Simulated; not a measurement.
# Sr₂MoO₄: which moments are parallel?

Sr₂MoO₄ in the tetragonal space group I4/mmm. Collinear spins, PBEsol+U. Arrows show the moments; their direction in space is only a way to draw them. Other atoms are drawn small. Thin lines mark a cell that repeats in the calculation.

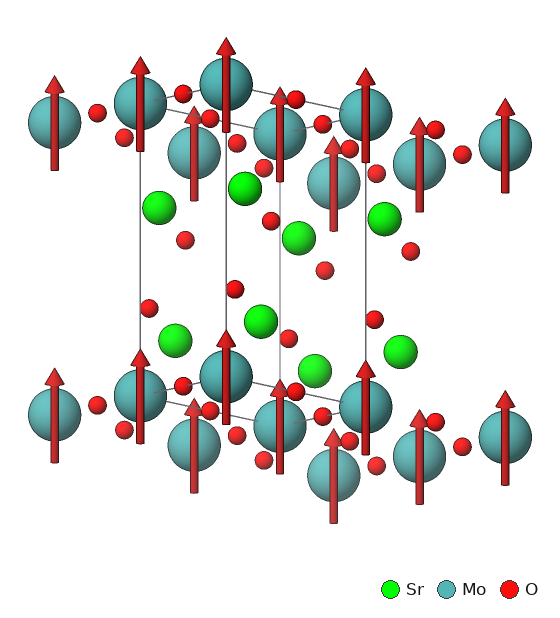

The Mo atoms carry 0.74 μB each, as the program attributes them to the atoms. The cell that ran holds one such atom, so the moments of all Mo atoms are parallel by construction. One run doesn't tell whether another order has a lower energy.

The run (SCF, PBEsol+U, spin-polarised, Sr2MoO4, 7 atoms, k-mesh 8×8×8, cutoff 420 eV) took 2.2 min on 4 threads of Arm Neoverse V1, shared host.
